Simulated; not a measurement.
# The crystal structure of SrSnP

SrSnP (space group P4/nmm, No. 129), with a = 4.391 Å and c = 9.042 Å. This is the relaxed structure, by PBE.

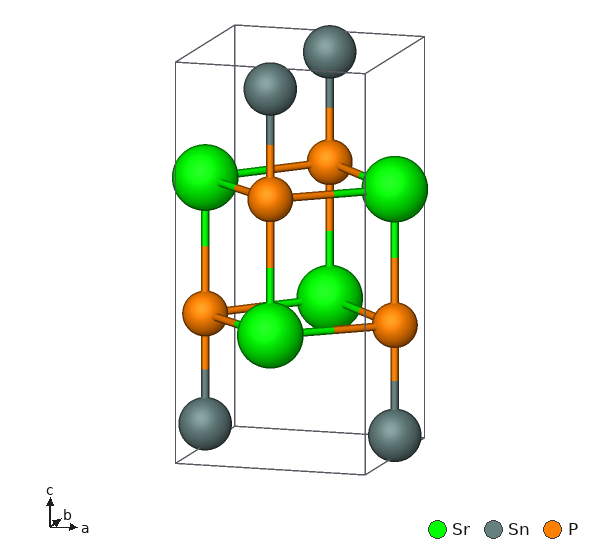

The picture shows more atoms than one cell owns: a corner is shared by eight cells, an edge by four and a face by two. That gives:

| element | place | drawn | share of each | atoms |
| --- | --- | --- | --- | --- |
| Sr | on a face | 4 | 1/2 | 2 |
| Sn | on a face | 4 | 1/2 | 2 |
| P | on a face | 4 | 1/2 | 2 |

So the cell holds 2 Sr, 2 Sn and 2 P, which is two formula units of SrSnP.

Its volume is 174.30 Å³ and the atoms in it weigh 474.61 u, so the density is 474.61 × 1.6605 / 174.30 = 4.52 g/cm³.

Measured cost: 12 s on 8 threads of Arm Neoverse V2, shared host (cell relaxation, PBE, SrSnP, 6 atoms, k-mesh 8×8×4, cutoff 420 eV).
